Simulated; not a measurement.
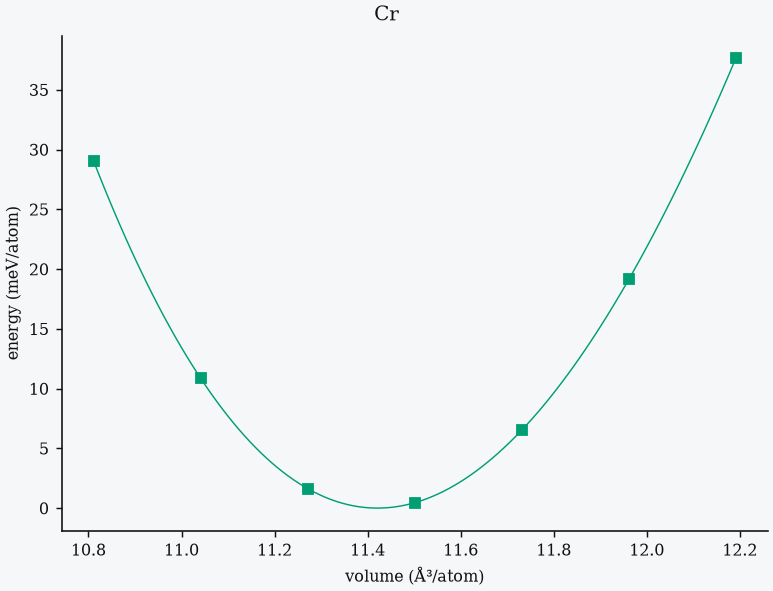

The figure shows the energy against volume for Cr, space group Cmcm (No. 63).

Structure:
```
CELL_PARAMETERS angstrom
1.14705 -2.46703 0.00000
1.14705 2.46703 0.00000
0.00000 0.00000 4.06431
ATOMIC_POSITIONS crystal
Cr 0.87053 0.12947 0.75000
Cr 0.12947 0.87053 0.25000
```

How it was computed, with an electronic-structure code: plane-wave DFT, collinear spins; energies at scaled volumes of the given cell, shape and fractions fixed, counted from the fit's minimum, third-order Birch-Murnaghan fit. Level: PBEsol, collinear spin.

- k mesh: 13×13×7
- occupations: Fermi–Dirac
- smearing width: 0.05 eV
- potentials: built-in PAW
- wave cutoff: 420 eV
- density cutoff: 1680 eV

From this curve and the settings, what does the calculation give for the pressure at the same points?

The pressure falls from 16.00 GPa at volume 10.81 Å³/atom to −14.79 GPa at 12.19 Å³/atom, and changes sign near 11.42 Å³/atom.

```json
{"volume (Å³/atom)": "10.81", "pressure (GPa)": "16.00"}
{"volume (Å³/atom)": "11.04", "pressure (GPa)": "9.44"}
{"volume (Å³/atom)": "11.27", "pressure (GPa)": "3.53"}
{"volume (Å³/atom)": "11.50", "pressure (GPa)": "-1.79"}
{"volume (Å³/atom)": "11.73", "pressure (GPa)": "-6.58"}
{"volume (Å³/atom)": "11.96", "pressure (GPa)": "-10.90"}
{"volume (Å³/atom)": "12.19", "pressure (GPa)": "-14.79"}
```

Note: shape and atomic fractions are frozen while scaling, which makes layered, chain and framework solids too stiff.

A run of the PBEsol equation of state behind this (2 atoms in its input) took 2 min on one thread of Intel Xeon at 2.3 GHz. The host was shared, and the program was a development build.
